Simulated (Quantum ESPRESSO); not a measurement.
# Surface and inner atoms of Li: density of states

A free-standing slab of Li with (211) faces, 8 atomic layers thick. Computed with PBE in Quantum ESPRESSO (a plane-wave cutoff of 544 eV and 20 × 20 × 1 k-points). Curves are smoothed (Gaussian, σ = 0.15 eV).

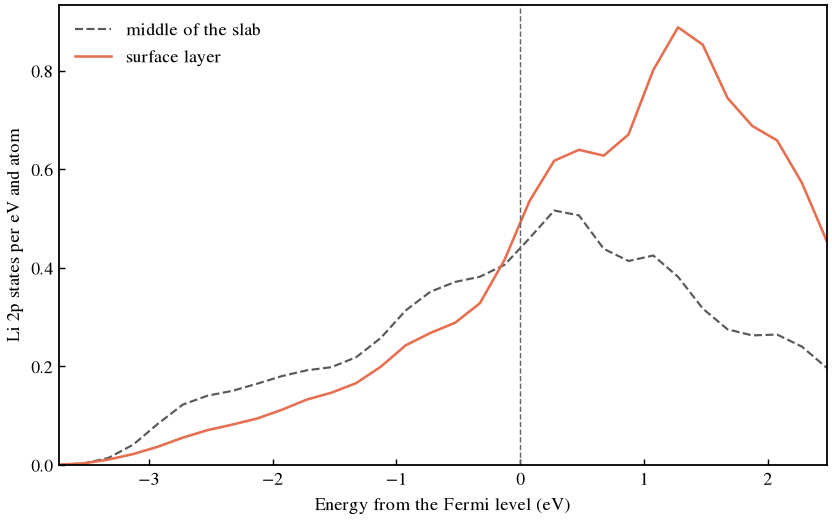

In the range drawn the filled Li 2p states of a surface atom lie at −1.02 eV on average, those of an atom in the middle of the slab at −1.18 eV. At the Fermi level the surface atom has 0.49 Li 2p states per eV, the inner one 0.44.

So thin a slab has no true bulk in its middle.

Measured cost of this study's runs, whether or not they are used above (PBE, Li, 8 atoms, k-mesh 20×20×1, cutoff 544.2 eV), all on 8 MPI ranks of Arm Neoverse V1, shared host:

| program | run | wall time |
| --- | --- | --- |
| Quantum ESPRESSO's pw.x | SCF | 7.9 min |
| Quantum ESPRESSO's projwfc.x | projections | 4.3 s |

Each time is that of one step. Some steps read the files of earlier runs, which need not all be listed here.

[This study's Quantum ESPRESSO runs used version 7.5.]
